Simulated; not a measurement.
Input of the run:

```
crystal:
  lattice:
    - [4.15676313, 0.0, 0.0]
    - [-2.07838156, 3.59986247, 0.0]
    - [0.0, 0.0, 7.05736948]
  atoms:
    - { symbol: Eu, position: [0.0, 0.0, 0.0], spin: 7.0 }
    - { symbol: Mn, position: [0.3333333333, 0.6666666667, 0.62], spin: 3.5 }
    - { symbol: Mn, position: [0.6666666667, 0.3333333333, 0.38], spin: 3.5 }
    - { symbol: P, position: [0.3333333333, 0.6666666667, 0.26] }
    - { symbol: P, position: [0.6666666667, 0.3333333333, 0.74] }
basis:
  ecutwfc: 420
kpoints:
  mp_grid: { grid: [6, 6, 4] }
hamiltonian:
  xc: pbe
scf:
  occupations: { method: gaussian, width: 0.1 }
  lower_state_search: "off"
output:
  forces: true
  stress: true
  eigenvalues: true
  populations: true
  hubbard: { sites: [{ species: Eu, l: f }] }
magnetization:
  spin_polarized: true
```

Command:
```bash
dft run input.yaml --threads 8 --pin off --max-ram 14336MiB --backend cpu --events-out ev --progress --plain --runs-dir out
```

How will the Eu f shell be filled?

Counting eigenvalues over 0.6 as filled, Eu has 7 filled f states (f⁷), 7 up and 0 down; the eigenvalues sum to 6.7.

The run may have settled in a state above the lowest, so this need not be the ground state. The atoms aren't at rest in this cell (largest force 0.8 eV/Å), so the relaxed material can differ. The k mesh is coarse for this system. The cell is at −8 GPa in this functional. Spin-orbit coupling is left out, which matters for Eu. Open shells can settle in several states, and this one need not be the lowest.

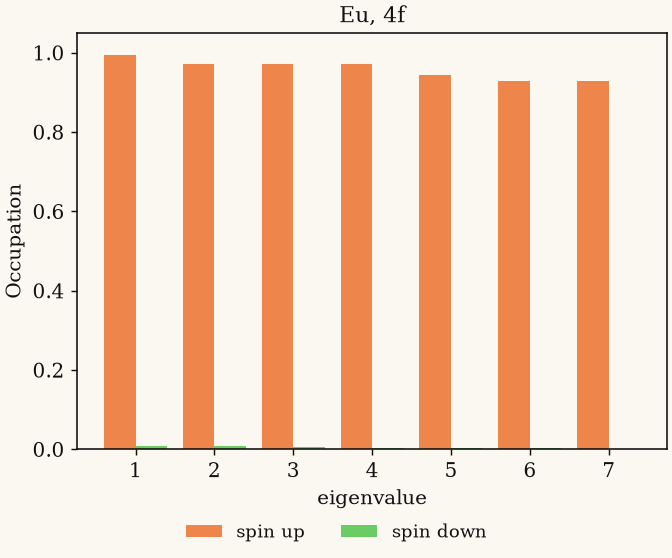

Eigenvalues of the local occupation matrix of the f shell (Löwdin-orthogonalised atomic projectors).

Timing: the PBE single point behind this (5 atoms in its input) took 5.2 s of wall time on 8 threads of Arm Neoverse V1, with a peak memory of 0.66 GiB. The host was shared, so the time is rough. The program was a development build.
